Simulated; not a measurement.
# Single-point calculation of LaTe₃

System: LaTe₃ (8 atoms in the cell).
Method: DFT PBE, scalar-relativistic, plane waves, PAW, no spin polarisation.

The structure derives from a Materials Project entry. Figures and captions count atoms from 1; the log counts them from 0 in places.

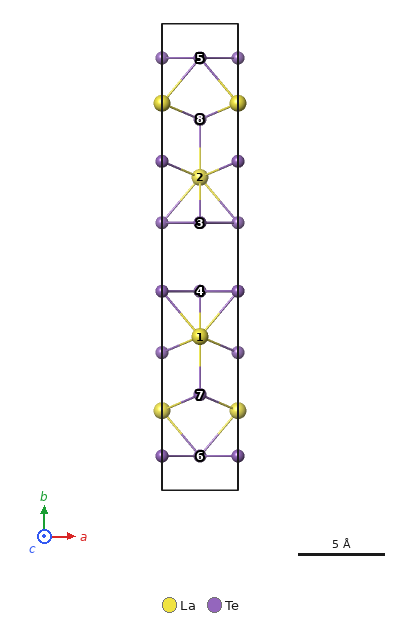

Fig. 1: The input geometry (ball-and-stick view of the cell 2 times as large as that of the calculation, set on its symmetry axes, along the c axis; atoms are numbered from 1 in the order of the input). An atom can appear more than once, as a periodic image. Near neighbours in the periodic cell (some may lie outside the picture): La has 9 Te at 3.27 to 3.45 Å; Te has 2 La at 3.44 to 3.45 Å and 4 Te at 3.13 Å; Te has 5 La at 3.27 to 3.38 Å.

Summary

- outcome: converged
- space group (tolerance 0.01 Å): Cmcm (63)
- electrons treated: 118
- free energy: −54388.5562 eV
- Fermi energy: 9.287 eV
- gap on the k-point mesh: none (metallic)
- pressure: 0.03 GPa
- largest force (length of the vector): 0.088 eV/Å
- hardware: 8 threads of Arm Neoverse V1, 24 GiB of memory available, shared host
- wall time: 9.1 s (CPU time 71 s)
- peak memory: 1.5 GiB

The input
```yaml
crystal:
  lattice:
    - [2.2138694974, -13.5862415195, 0.0]
    - [2.2138694974, 13.5862415195, 0.0]
    - [0.0, 0.0, 4.4314171749]
  atoms:
    - { symbol: La, position: [0.17052654, 0.82947346, 0.75] }
    - { symbol: La, position: [0.82947346, 0.17052654, 0.25] }
    - { symbol: Te, position: [0.92652144, 0.07347856, 0.75] }
    - { symbol: Te, position: [0.07347856, 0.92652144, 0.25] }
    - { symbol: Te, position: [0.57336822, 0.42663178, 0.75] }
    - { symbol: Te, position: [0.42663178, 0.57336822, 0.25] }
    - { symbol: Te, position: [0.2949934, 0.7050066, 0.75] }
    - { symbol: Te, position: [0.7050066, 0.2949934, 0.25] }
basis:
  ecutwfc: 420
  ecutrho_ratio: 4
kpoints:
  mp_grid: { grid: [6, 6, 6] }
hamiltonian:
  xc: pbe
scf:
  occupations: { method: gaussian, width: 0.05 }
output:
  forces: true
  stress: true
  eigenvalues: true
```

Launched with:
```bash
dft run input.yaml --threads 8 --pin off --max-ram 12288MiB --backend cpu --events-out ev --progress --plain --runs-dir out
```

What the program printed
```
basis.fft_grid_basis auto: the FFT boxes are laid along the combinations [[1, 1, 0], [0, 1, 0], [0, 0, 1]] of the cell's own vectors, 4.428, 13.765 and 4.431 Å long. The dense box has 30×96×30 points. Along the cell's own vectors, as sized, it would have 96×96×30, 3.20 times as many. Of the 8 symmetry operations that the crystal satisfies within crystal.symmetry.tolerance (time reversal apart; of a slab, those that keep its plane) the dense box along the cell's own vectors carries 8, and the one as laid loses 4 of those. basis.fft_grid_basis: typed keeps the cell's own vectors: state it where this run's energies or levels are differenced outside the engine with another run's, or held beside a run that keeps those vectors.
Engine: dft, aarch64-unknown-linux-gnu
Pseudopotentials: kind: paw
Pseudopotential: La, paw, valence charge 11, recommended cutoff 420 eV (normal), La.paw
Pseudopotential: Te, paw, valence charge 16, recommended cutoff 420 eV (normal), Te.paw
Functional definition: PBE
  parameter kappa = 0.804
  parameter beta = 0.06672455060314922
  exchange = pbe_x(kappa = kappa, mu = beta*pi^2/3)
  correlation = pbe_c(beta = beta)
Crystal: 8 atoms, lattice volume = 266.578 Å³
Basis set: ecut = 420 eV, 5269 PW (Γ), FFT grids on a1+a2, a2, a3, exchange–correlation on 60×192×60 points (8 copies of the dense FFT grid, shifted against one another)
Bands: 71, of which v1, the nominal top of the filled ones, is band 59 counted from 1 (58 counted from 0)
Symmetry: 8 space group operations
Space group: Cmcm (ITA 63), of the structure as read, at distance tolerance 6.4e-5 Å
k-points: 52 of 216
Non-local potential: La, projectors of the file, l = 0: 3, l = 1: 2, l = 2: 2, l = 3: 3
Non-local potential: Te, projectors of the file, l = 0: 2, l = 1: 2, l = 2: 2, l = 3: 2
PAW form: soft (Blöchl's): semilocal exchange-correlation on the pseudo side does not see the compensation charge
PAW one-centre angular grid: La, 590 points (default); XC on 64 Gauss nodes
PAW one-centre angular grid: Te, 590 points (default); XC on 64 Gauss nodes
Initial density: superposition of atomic densities (neutral atoms: chi_scale 0, normalization atom), corrected by the library's trained network
Initial wavefunctions: pseudopotential atomic-orbital guess
Functional: x = pbe(κ = 0.804, μ = 0.2195149727645171), c = pbe(β = 0.06672455060314922)
SCF iter   1: F=—  HF=-54388.572886 eV  |F-HF|=—  |Δ(HF+E_count)|=         —  Δρ=3.48e-3  dr2=2.10e-1  ethr=1.77e-3  ⟨swp⟩=7.2  Hψ=13842  notcnv=0  defer=8
preconditioner: auto → LDOS  [metal: Δε(μ)=0.017 eV  Ē_g=9.157 eV  σ=0.050 eV  W_gap=0.19  n_scr=68 (ndim 8)  ℏωp=16.7 eV  f_vac=0.018  D(μ)=4.09/eV (n_scr^D=20)  β→1.0]
SCF iter   2: F=—  HF=-54388.564600 eV  |F-HF|=—  |Δ(HF+E_count)|=   8.29e-3  Δρ=1.96e-3  dr2=4.45e-2  ethr=1.78e-4  ⟨swp⟩=3.5  Hψ=6366  notcnv=0  defer=288
SCF iter   3: F=—  HF=-54388.557105 eV  |F-HF|=—  |Δ(HF+E_count)|=   7.49e-3  Δρ=7.23e-4  dr2=7.49e-3  ethr=3.77e-5  ⟨swp⟩=3.1  Hψ=5379  notcnv=0  defer=288
SCF iter   4: F=—  HF=-54388.556227 eV  |F-HF|=—  |Δ(HF+E_count)|=   8.78e-4  Δρ=1.74e-4  dr2=5.45e-4  ethr=6.35e-6  ⟨swp⟩=2.0  Hψ=4946  notcnv=0  defer=288
SCF iter   5: F=—  HF=-54388.556178 eV  |F-HF|=—  |Δ(HF+E_count)|=   4.97e-5  Δρ=5.72e-5  dr2=9.14e-6  ethr=4.62e-7  ⟨swp⟩=2.1  Hψ=4697  notcnv=0  defer=288
SCF iter   6: F=—  HF=-54388.556215 eV  |F-HF|=—  |Δ(HF+E_count)|=   3.79e-5  Δρ=1.92e-5  dr2=9.94e-7  ethr=7.75e-9  ⟨swp⟩=2.2  Hψ=6693  notcnv=0  defer=288
SCF iter   7: F=—  HF=-54388.556216 eV  |F-HF|=—  |Δ(HF+E_count)|=   4.88e-7  Δρ=5.93e-6  dr2=1.58e-7  ethr=8.43e-10  ⟨swp⟩=2.0  Hψ=6216  notcnv=0  defer=288
SCF iter   8: F=-54388.556216 eV  HF=-54388.556216 eV  |F-HF|=2.05e-9  |Δ(HF+E_count)|=   3.93e-8  Δρ=1.95e-6  dr2=9.75e-9  ethr=8.47e-11  ⟨swp⟩=12.9  Hψ=17168  notcnv=0
SCF 1 converged in 8 iterations: F = -54388.556216 eV  dr2 = 9.75e-9
  greatest PAW one-centre occupation: 0.998 electrons in one spin orbital (limit 2), on the Te atom at site 5 (counted from 0), in its partial waves of l = 2
SCF converged after 8 iterations
Free energy (F): -54388.556216 eV
Harris-Foulkes:  -54388.556216 eV  (|F-HF|=2.05e-9)
Internal energy: -54388.550496 eV  (E = F + TS)
E sigma→0 (E₀):  -54388.553356 eV
Entropy (-TS):   -0.005720 eV (-0.715 meV/atom)
Fermi energy:    9.287171 eV
--- Per-component energies (eV) ---
  E_band       = -1595.948761
  E_kinetic    = 1464.396575
  E_local      = -8369.107490  (includes V_loc(G=0)·N_el)
  E_nonlocal   = -1668.454729
  E_hartree    = 5153.661650
  E_xc         = -1024.627286
  E_vxc        = -920.277693  (∫ρ·V_xc dr)
  E_paw        = -38808.804844  (= ΣΔE_a)
  E_vpaw       = -2409.826118  (= ΣTr[D̂ρ^β])
  E_aug_tail   = -0.001081  (compensation charges beyond the density's cutoff)
  E_ewald      = -11135.613292
  E_smearing   = -0.005720  (= −TS)
  E_closure    = 0.000000  (closes the sum)
  Σ components = -54388.556216   (vs F -54388.556216, Δ=0.00e0)
--- Forces (eV/Å), atoms counted from 1 ---
  atom   1  La     0.00000000     0.08787439     0.00000000
  atom   2  La     0.00000000    -0.08787439     0.00000000
  atom   3  Te     0.00000000     0.06782318     0.00000000
  atom   4  Te     0.00000000    -0.06782318     0.00000000
  atom   5  Te     0.00000000    -0.08473932     0.00000000
  atom   6  Te     0.00000000     0.08473932     0.00000000
  atom   7  Te     0.00000000     0.01786748     0.00000000
  atom   8  Te     0.00000000    -0.01786748     0.00000000
  max |Σ_I F_I| component: 2.78e-17 eV/Å
--- Stress (GPa, compression-positive) ---
        0.161767       0.000000       0.000000
        0.000000      -0.201013       0.000000
        0.000000       0.000000       0.136114
  P = ⅓ Tr σ = 0.0323 GPa (0.323 kbar)
--- Band table (eV; the first three rows and the last of 52) ---
  k-point 0: bands = ["-27.5590", "-27.5589", "-27.5273", "-27.5273", "-27.4857", "-27.4857", "-27.4439", "-27.4439", "-27.3436", "-27.3433", "-27.3433", "-27.3430", "-27.3243", "-27.3242", "-27.3242", "-27.3240", "-27.2979", "-27.2977", "-27.2555", "-27.2555", "-26.3964", "-26.3942", "-26.3830", "-26.3818", "-26.3807", "-26.3784", "-26.3780", "-26.3780", "-26.3753", "-26.3753", "-23.0665", "-23.0633", "-6.9695", "-6.8837", "-6.7200", "-6.7188", "-6.7099", "-6.7088", "-3.2354", "-3.0615", "-1.2007", "-0.5988", "0.8453", "0.8457", "5.4901", "5.6513", "5.6629", "5.7921", "5.7974", "6.3831", "6.7534", "7.8015", "7.8088", "8.6269", "8.7016", "9.0044", "9.0082", "9.1185", "10.6277", "11.0135", "11.2493", "11.3813", "11.3845", "11.3896", "11.4983", "11.5232", "11.5686", "11.6180", "11.6326", "11.6457", "11.8752"]
  k-point 1: bands = ["-27.5514", "-27.5514", "-27.5243", "-27.5243", "-27.4883", "-27.4883", "-27.4518", "-27.4517", "-27.3424", "-27.3421", "-27.3421", "-27.3418", "-27.3257", "-27.3255", "-27.3254", "-27.3252", "-27.2950", "-27.2947", "-27.2583", "-27.2583", "-26.3964", "-26.3945", "-26.3827", "-26.3817", "-26.3804", "-26.3784", "-26.3779", "-26.3778", "-26.3756", "-26.3754", "-23.0638", "-23.0610", "-6.9508", "-6.8762", "-6.7909", "-6.7836", "-6.7094", "-6.7007", "-3.0534", "-2.8884", "-1.0641", "-0.5129", "0.3572", "0.3943", "5.6170", "5.8854", "6.0213", "6.0231", "6.1141", "6.2668", "6.9510", "7.5229", "7.6872", "8.1220", "8.5548", "8.5738", "8.9099", "9.2165", "10.6655", "10.7239", "10.7369", "10.7626", "10.9298", "11.0985", "11.4835", "11.5107", "11.5864", "11.6211", "11.6324", "11.6655", "11.7583"]
  k-point 2: bands = ["-27.5306", "-27.5306", "-27.5163", "-27.5163", "-27.4956", "-27.4955", "-27.4731", "-27.4731", "-27.3390", "-27.3388", "-27.3386", "-27.3383", "-27.3292", "-27.3291", "-27.3289", "-27.3287", "-27.2871", "-27.2869", "-27.2658", "-27.2658", "-26.3962", "-26.3951", "-26.3822", "-26.3816", "-26.3796", "-26.3784", "-26.3776", "-26.3772", "-26.3763", "-26.3758", "-23.0583", "-23.0567", "-6.9522", "-6.9420", "-6.8788", "-6.8483", "-6.6900", "-6.6850", "-2.5285", "-2.3843", "-0.7657", "-0.6685", "-0.5574", "-0.3842", "5.9003", "6.0383", "6.5337", "6.5751", "6.6744", "6.9538", "7.0422", "7.4097", "7.4829", "7.8180", "7.9073", "8.0495", "8.6360", "8.8451", "9.1571", "9.2653", "9.5619", "9.6468", "11.2051", "11.3252", "11.5651", "11.5732", "11.6253", "11.6539", "11.6794", "11.6858", "11.7165"]
  k-point 51: bands = ["-27.5062", "-27.5062", "-27.5053", "-27.5053", "-27.5025", "-27.5025", "-27.5015", "-27.5015", "-27.3351", "-27.3351", "-27.3345", "-27.3345", "-27.3331", "-27.3331", "-27.3327", "-27.3327", "-27.2774", "-27.2774", "-27.2753", "-27.2753", "-26.3958", "-26.3958", "-26.3817", "-26.3817", "-26.3788", "-26.3788", "-26.3771", "-26.3771", "-26.3765", "-26.3765", "-23.0550", "-23.0550", "-7.0075", "-7.0075", "-6.8544", "-6.8544", "-6.6787", "-6.6787", "-1.7081", "-1.7081", "-1.5853", "-1.5853", "-0.4470", "-0.4470", "5.9091", "5.9091", "7.0830", "7.0830", "7.3642", "7.3642", "7.5189", "7.5189", "7.5415", "7.5415", "7.9049", "7.9049", "8.1087", "8.1087", "8.3453", "8.3453", "8.8520", "8.8520", "11.4525", "11.4525", "11.6149", "11.6149", "11.6586", "11.6586", "11.6983", "11.6983", "11.7060"]
```

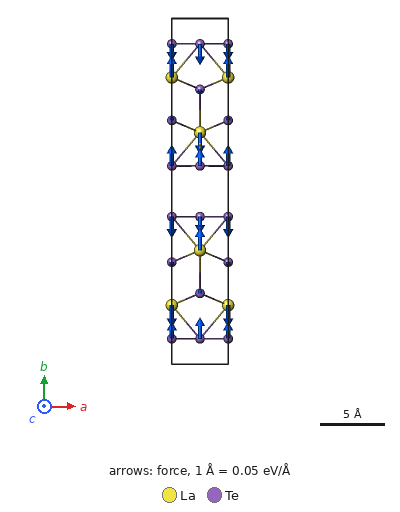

Fig. 2: Forces on the atoms as blue arrows (ball-and-stick view of the cell 2 times as large as that of the calculation, set on its symmetry axes, along the c axis). The largest act on La1, La2 (0.09 eV/Å); Te5, Te6 (0.08 eV/Å); Te3, Te4 (0.07 eV/Å). Atoms are counted from 1 in the order of the input and aren't labelled in the picture. The geometry is not a stationary point of this energy.
